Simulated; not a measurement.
## Cost against accuracy in the optics of WS2 (Tungstenite)

How far do the settings move the optical read-outs of WS2 (Tungstenite)? The cell comes from an older database entry, whose edges can differ from later determinations, mostly by under a per cent.

Method: DFT, PBE, plane-wave PAW, default files, scalar-relativistic, independent-particle optical response without local fields.

The database entry behind the starting cell differs from later determinations by our own check (an axis about 1.4 % long against later determinations), so it need not match the best structure at ambient conditions.

## Step 1: The structure

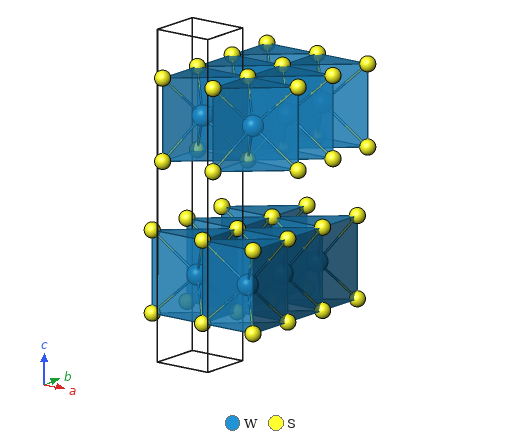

The cell as given, slightly off an axis (tungsten blue, sulfur yellow). 2×3×1 cells are drawn. Some periodic images of atoms are drawn too.

Coordinates:

```cif
data_structure
_symmetry_space_group_name_H-M 'P6_3/mmc'
_symmetry_Int_Tables_number 194
_cell_length_a 3.1800
_cell_length_b 3.1800
_cell_length_c 12.5000
_cell_angle_alpha 90.000
_cell_angle_beta 90.000
_cell_angle_gamma 120.000
_cell_volume 109.47
loop_
_atom_site_label
_atom_site_type_symbol
_atom_site_symmetry_multiplicity
_atom_site_Wyckoff_symbol
_atom_site_fract_x
_atom_site_fract_y
_atom_site_fract_z
_atom_site_occupancy
W1 W 2 c 0.66667 0.33333 0.75000 1
S1 S 4 f 0.66667 0.33333 0.37500 1
```

## Step 2: Spectrum

The spectrum is a sum over vertical transitions between filled and empty bands at the fixed density, so many empty bands are needed.

input.yaml

```yaml
crystal:
  lattice:
    - [3.18, 0.0, 0.0]
    - [-1.59, 2.753960784, 0.0]
    - [0.0, 0.0, 12.5]
  atoms:
    - { symbol: W, position: [0.6666666667, 0.3333333333, 0.75] }
    - { symbol: W, position: [0.3333333333, 0.6666666667, 0.25] }
    - { symbol: S, position: [0.6666666667, 0.3333333333, 0.375] }
    - { symbol: S, position: [0.3333333333, 0.6666666667, 0.875] }
    - { symbol: S, position: [0.6666666667, 0.3333333333, 0.125] }
    - { symbol: S, position: [0.3333333333, 0.6666666667, 0.625] }
kpoints:
  mp_grid: { grid: [8, 8, 2] }
scf:
  occupations: { method: fixed }
hamiltonian:
  xc: pbe
  pseudopotentials: { kind: paw }
output:
  optics:
    e_range: [0, 20]
    de: 0.05
    sigma: 0.1
    nscf_kmesh: { grid: [9, 9, 2] }
    bands: { spectra_wanted_up_to: 20 }
```

The run is started by

```console
$ dft run input.yaml --threads 4 --pin off --max-ram 8192MiB --backend cpu --events-out ev --progress --plain --runs-dir out
```

Numbers of over 12 decimals in the logs are rounded to 6 here.

The program printed:

```text
[...]
Crystal: 6 atoms, lattice volume = 109.470 Å³
Basis set: ecut = 420 eV, 2129 PW (Γ)
Bands: 32, of which v1, the nominal top of the filled ones, is band 26 counted from 1 (25 counted from 0)
[...]
Space group: P63/mmc (ITA 194), of the structure as read, at distance tolerance 4.8e-5 Å
k-points: 20 of 128
[...]
preconditioner: auto → Resta (q_TF=auto, 2.410 Å⁻¹)  ε∞=7.5  [insulator: Δε(μ)=1.181 eV  Ē_g=8.379 eV  n_scr=26 (ndim 8)  ℏωp=21.3 eV  f_vac=0.025  ε∞_Penn≈7.5]
[...]
SCF 1 converged in 9 iterations: F = -24382.799854 eV  dr2 = 1.34e-12
[...]
SCF converged after 9 iterations
Free energy (F): -24382.799854 eV
[...]
Fermi energy:    11.265547 eV
[...]
(head of the table of spectra)
# eps_inf(xx yy zz) = 14.432562 14.432562 8.834802
# eps_inf_bands = all
# eps_inf_summed_bands(xx yy zz) = 14.393659 14.393659 8.800562
# eps_inf_completed(xx yy zz) = 14.432562 14.432562 8.834802
# k_sum = mesh_cells
# eps2_relative_error = 0.0006
# eps_inf_relative_error = 0.0038
# f_sum_n_eff(xx yy zz) = 43.332157 43.332157 43.782645 of n_electrons = 52.000000
# f_sum_n_eff_momentum_only(xx yy zz) = 45.120255 45.120255 45.395779
# n_bands = 76
# n_bands_set_by = photon_energy
# valid_up_to_ev = 24.601337
# evaluated_top_ev = 101.450000
# all_electron_strengths = true
# band_completion = completed
# lanczos_steps = 10
# wanted_up_to_ev = 20.000000
# change_inside_cells = 0.0026 (estimated)
```

Run time: 71 s. Hardware: 4 threads of Arm Neoverse V1, shared host; peak memory 1.2 GiB.

Read-outs, printed or worked out from the files:

```
electronic dielectric constant ε∞, mean over x, y and z (by symmetry where fewer were run)                                                          : 12.57
absorption onset, first axis (α over 10⁴ cm⁻¹, or the direct gap if that lies higher)                                                               : 1.739 eV
main peak of Im epsilon, first axis                                                                                                                 : 2.733 eV
photocurrent from vertical transitions in a film 500 nm thick on a perfect mirror (two passes), AM1.5G, no front reflection, all carriers collected : 21.35 mA/cm²
least direct gap on the mesh                                                                                                                        : 1.739 eV
bands summed                                                                                                                                        : 76
spectra valid up to                                                                                                                                 : 24.60 eV
program's estimate of the k-sum error in Im epsilon                                                                                                 : 0.06 %
electrons in the f-sum                                                                                                                              : 43.33
```

The Im ε has structure finer than the step of the table below, so its rows give means over 1 eV, whole bins alone (the curve runs from 0 to 20 eV). Peaks (eV: height): E ∥ x or y 2.8: 23.4, 4.6: 16.6; E ∥ z 6.1: 21.1, 8.8: 12.6.

Table of Im ε by photon energy; means over each step:

| photon energy (eV) | E ∥ x or y | E ∥ z |
| --- | --- | --- |
| 1 | 0 | 0 |
| 2 | 5.49 | 0.0418 |
| 3 | 19.9 | 3.50 |
| 4 | 13.3 | 4.38 |
| 5 | 13.4 | 9.76 |
| 6 | 10.1 | 16.4 |
| 7 | 7.25 | 7.48 |
| 8 | 4.72 | 7.69 |
| 9 | 4.10 | 11.0 |
| 10 | 4.35 | 7.41 |
| 11 | 4.47 | 4.42 |
| 12 | 3.38 | 2.87 |
| 13 | 2.71 | 1.82 |
| 14 | 2.21 | 2.26 |
| 15 | 1.48 | 1.61 |
| 16 | 1.24 | 0.907 |
| 17 | 0.803 | 0.546 |
| 18 | 0.590 | 0.418 |
| 19 | 0.384 | 0.361 |

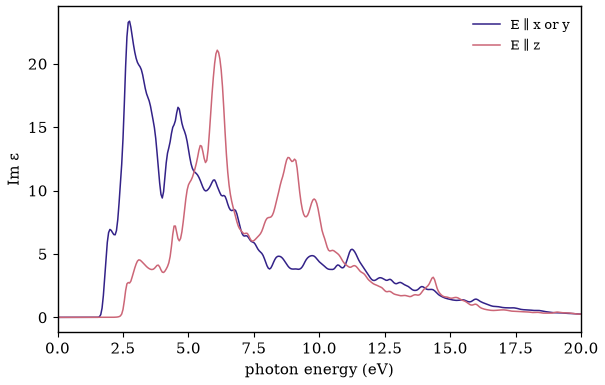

Im ε, plotted against photon energy.

## Step 3: Spin-orbit coupling

Spin-orbit coupling splits p, d and f bands, most on heavy atoms, and doubles the states to solve for.

This step: DFT, PBE, plane-wave PAW, default files, with spin-orbit coupling, independent-particle optical response without local fields.

Edit input.yaml of step 2 so:

```diff
@@ -18,3 +18,6 @@
   xc: pbe
-  pseudopotentials: { kind: paw }
+  pseudopotentials: { kind: paw_fr }
+magnetization:
+  noncollinear: true
+  spin_orbit: true
 output:
```

The program printed:

```text
Engine: dft, aarch64-unknown-linux-gnu
Pseudopotentials: kind: paw_fr
Pseudopotential: W, paw_fr, valence charge 14, recommended cutoff 420 eV (normal), W.paw#standard-fr
Pseudopotential: S, paw_fr, valence charge 6, recommended cutoff 420 eV (normal), S.paw#standard-fr
Functional definition: PBE
  parameter kappa = 0.804
  parameter beta = 0.066725
  exchange = pbe_x(kappa = kappa, mu = beta*pi^2/3)
  correlation = pbe_c(beta = beta)
non-collinear run that drives no moment, with spin-orbit: no starting moment large enough to seed its density (crystal.atoms[].spin), no starting occupations that ask for one, no magnetisation constraint and no magnetic field, so the semilocal B_xc is pinned to zero
Crystal: 6 atoms, lattice volume = 109.470 Å³
Basis set: ecut = 420 eV, 2129 PW (Γ)
Bands: 64, of which v1, the nominal top of the filled ones, is band 52 counted from 1 (51 counted from 0)
Symmetry: 24 space group operations + 24 with time reversal
Magnetic group: BNS 194.264 (UNI 1494), of the structure as read, at distance tolerance 4.8e-5 Å
k-points: 20 of 128
Projection manifold: j_resolved (fully-relativistic pseudo-atomic orbitals)
Non-local potential: W, projectors of the file, l = 0: 3, l = 1: 4, l = 2: 4, l = 3: 2
Non-local potential: S, projectors of the file, l = 0: 2, l = 1: 4, l = 2: 4
PAW form: soft (Blöchl's): semilocal exchange-correlation on the pseudo side does not see the compensation charge
PAW one-centre angular grid: W, 590 points (default); XC on 64 Gauss nodes
PAW one-centre angular grid: S, 110 points (default); XC on 64 Gauss nodes
Initial density: superposition of atomic densities (chi_scale 0.1, normalization cell, long waves kept (reshape's long-wave potential 0.03 eV rms))
Initial wavefunctions: pseudopotential atomic-orbital guess
Functional: x = pbe(κ = 0.804, μ = 0.219515), c = pbe(β = 0.066725)
SCF iter   1: F=—  HF=-24432.774552 eV  |F-HF|=—  |Δ(HF+E_count)|=         —  Δρ=4.07e-2  dr2=2.76e0  dr2_m=0.00e0 (ungated)  ethr=3.10e-3  |M|=0.00e0 ∫|m|=0.00e0 μB  |m|>n=0.0e0 m-floor=0.0e0 τ_xc=0.0e0  β_m=0.30  ⟨swp⟩=4.9  Hψ=2771  notcnv=0  defer=128
preconditioner: auto → Resta (q_TF=auto, 2.410 Å⁻¹)  ε∞=7.2  [insulator: Δε(μ)=1.081 eV  Ē_g=8.544 eV  n_scr=26 (ndim 8)  ℏωp=21.3 eV  f_vac=0.004  ε∞_Penn≈7.2]
spin=Noncollinear: Resta preconditioning applied to the charge; magnetization (m_x, m_y, m_z) channels mix plain (no charge-response kernel on spin).
SCF iter   2: F=—  HF=-24432.402285 eV  |F-HF|=—  |Δ(HF+E_count)|=   3.72e-1  Δρ=2.99e-2  dr2=1.55e0  dr2_m=0.00e0 (ungated)  ethr=3.10e-3  |M|=0.00e0 ∫|m|=0.00e0 μB  |m|>n=0.0e0 m-floor=0.0e0 τ_xc=0.0e0  β_m=0.65  ⟨swp⟩=1.1  Hψ=744  notcnv=0  defer=128
SCF iter   3: F=—  HF=-24432.011394 eV  |F-HF|=—  |Δ(HF+E_count)|=   3.91e-1  Δρ=5.80e-3  dr2=4.91e-2  dr2_m=0.00e0 (ungated)  ethr=2.98e-3  |M|=0.00e0 ∫|m|=0.00e0 μB  |m|>n=0.0e0 m-floor=0.0e0 τ_xc=0.0e0  β_m=0.72  ⟨swp⟩=2.6  Hψ=968  notcnv=0  defer=134
SCF iter   4: F=—  HF=-24432.009667 eV  |F-HF|=—  |Δ(HF+E_count)|=   1.73e-3  Δρ=2.47e-3  dr2=1.48e-2  dr2_m=0.00e0 (ungated)  ethr=9.44e-5  |M|=0.00e0 ∫|m|=0.00e0 μB  |m|>n=0.0e0 m-floor=0.0e0 τ_xc=0.0e0  β_m=0.84  ⟨swp⟩=2.3  Hψ=1015  notcnv=0  defer=156
SCF iter   5: F=—  HF=-24432.011498 eV  |F-HF|=—  |Δ(HF+E_count)|=   1.83e-3  Δρ=7.32e-4  dr2=1.76e-3  dr2_m=0.00e0 (ungated)  ethr=2.84e-5  |M|=0.00e0 ∫|m|=0.00e0 μB  |m|>n=0.0e0 m-floor=0.0e0 τ_xc=0.0e0  β_m=0.92  ⟨swp⟩=2.0  Hψ=893  notcnv=0  defer=160
SCF iter   6: F=—  HF=-24432.011798 eV  |F-HF|=—  |Δ(HF+E_count)|=   3.01e-4  Δρ=2.17e-4  dr2=7.70e-5  dr2_m=0.00e0 (ungated)  ethr=3.39e-6  |M|=0.00e0 ∫|m|=0.00e0 μB  |m|>n=0.0e0 m-floor=0.0e0 τ_xc=0.0e0  β_m=0.96  ⟨swp⟩=2.0  Hψ=928  notcnv=0  defer=160
SCF iter   7: F=—  HF=-24432.011943 eV  |F-HF|=—  |Δ(HF+E_count)|=   1.45e-4  Δρ=5.09e-5  dr2=3.84e-6  dr2_m=0.00e0 (ungated)  ethr=1.48e-7  |M|=0.00e0 ∫|m|=0.00e0 μB  |m|>n=0.0e0 m-floor=0.0e0 τ_xc=0.0e0  β_m=0.98  ⟨swp⟩=2.0  Hψ=957  notcnv=0  defer=116
SCF iter   8: F=—  HF=-24432.011869 eV  |F-HF|=—  |Δ(HF+E_count)|=   7.44e-5  Δρ=1.10e-5  dr2=2.21e-7  dr2_m=0.00e0 (ungated)  ethr=7.39e-9  |M|=0.00e0 ∫|m|=0.00e0 μB  |m|>n=0.0e0 m-floor=0.0e0 τ_xc=0.0e0  β_m=0.99  ⟨swp⟩=2.1  Hψ=962  notcnv=0  defer=106
SCF iter   9: F=—  HF=-24432.011869 eV  |F-HF|=—  |Δ(HF+E_count)|=   2.65e-7  Δρ=1.45e-6  dr2=2.45e-9  dr2_m=0.00e0 (ungated)  ethr=4.26e-10  |M|=0.00e0 ∫|m|=0.00e0 μB  |m|>n=0.0e0 m-floor=0.0e0 τ_xc=0.0e0  β_m=1.00  ⟨swp⟩=2.0  Hψ=928  notcnv=0  defer=108
SCF iter  10: F=—  HF=-24432.011869 eV  |F-HF|=—  |Δ(HF+E_count)|=   5.53e-9  Δρ=3.02e-7  dr2=1.29e-10  dr2_m=0.00e0 (ungated)  ethr=4.70e-12  |M|=0.00e0 ∫|m|=0.00e0 μB  |m|>n=0.0e0 m-floor=0.0e0 τ_xc=0.0e0  β_m=1.00  ⟨swp⟩=2.5  Hψ=1209  notcnv=0  defer=108
SCF iter  11: F=—  HF=-24432.011869 eV  |F-HF|=—  |Δ(HF+E_count)|=  1.09e-10  Δρ=7.50e-8  dr2=1.13e-11  dr2_m=0.00e0 (ungated)  ethr=1.00e-12  |M|=0.00e0 ∫|m|=0.00e0 μB  |m|>n=0.0e0 m-floor=0.0e0 τ_xc=0.0e0  β_m=1.00  ⟨swp⟩=11.2  Hψ=2548  notcnv=0
SCF iter  12: F=-24432.011869 eV  HF=-24432.011869 eV  |F-HF|=7.28e-12  |Δ(HF+E_count)|=    0.00e0  Δρ=1.86e-8  dr2=5.99e-13  dr2_m=0.00e0 (ungated)  ethr=1.00e-12  |M|=0.00e0 ∫|m|=0.00e0 μB  |m|>n=0.0e0 m-floor=0.0e0 τ_xc=0.0e0  ⟨swp⟩=2.0  Hψ=1153  notcnv=0
SCF 1 converged in 12 iterations: F = -24432.011869 eV  dr2 = 5.99e-13
[...]
NSCF: frozen V_eff on 24 k-points
```

Wall time 18 min (4 threads); peak memory 3.1 GiB.

The run was cut off at the time limit after its SCF cycle had converged; no result of it is taken.

## Step 4: Results

```json
{"electronic dielectric constant ε∞, mean over x, y and z (by symmetry where fewer were run) (independent particles)": "12.6", "absorption onset, first axis (α over 10⁴ cm⁻¹, or the direct gap if that lies higher)": "1.74 eV", "main peak of Im epsilon, first axis": "2.73 eV", "photocurrent from vertical transitions in a film 500 nm thick on a perfect mirror (two passes), AM1.5G, no front reflection, all carriers collected": "21.4 mA/cm²"}
```

What this shows: Lines 0.1 eV wide carry a tail of absorption under the direct gap, past the threshold already at 1.68 eV. Excitons and phonon-assisted transitions are missing, and so are local fields; PBE gaps are as a rule too small, which pulls the onset down and ε∞ up. In the base run ε includes the program's bounded estimate of what the bands above those summed add. Spin-orbit coupling is left out of the base run although heavy atoms are present. Besides steps told in other documents, this task had 1 step that ran out of time; those not told in a step above aren't shown.

[Logs are printed without paths, hosts, clocks, repeated set-up lines and the standing remarks that a program may print on its own settings, such as how far it seeks lower states.]

[Hosts, paths, dates, database ids (printed as entryN), source tags and the programs' standing remarks are cut or masked in the printed files.]
